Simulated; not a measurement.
# Thermal expansion of KF

Carobbiite (KF), cubic, space group Fm3̄m (No. 225), with a = 5.162 Å. Computed with LDA phonons in the quasi-harmonic approximation.

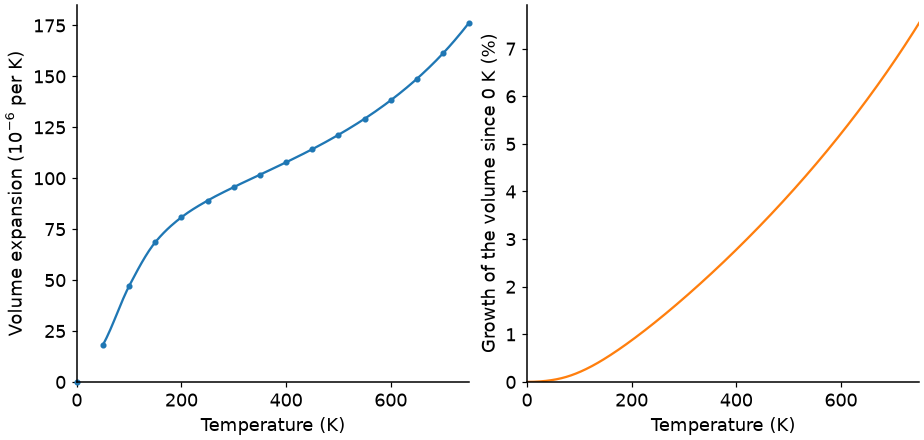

At 300 K the volume grows by 95.6 × 10⁻⁶ per kelvin, which is 31.9 × 10⁻⁶ for a length. From 0 to 750 K the volume grows by 7.55 % in all. The quasi-harmonic approximation behind this lets the phonons depend on the volume and on nothing else, which fails near melting.

Measured cost of this study's runs, whether or not they are used above (unnamed code, LDA, KF, 2 atoms), all on 4 threads of Arm Neoverse V2, shared host:

| run | k-mesh | cutoff | q-mesh | runs | wall time |
| --- | --- | --- | --- | --- | --- |
| SCF | 6×6×6 | 420 eV | – | 1 | 0.76 s |
| cell relaxation | 8×8×8 | 420 eV | – | 3 | 0.77 to 2 s each |
| cell relaxation | 8×8×8 | 550 eV | – | 1 | 0.73 s |
| DFPT phonons and thermal expansion | 8×8×8 | 550 eV | 4×4×4 | 1 | 8.5 min |
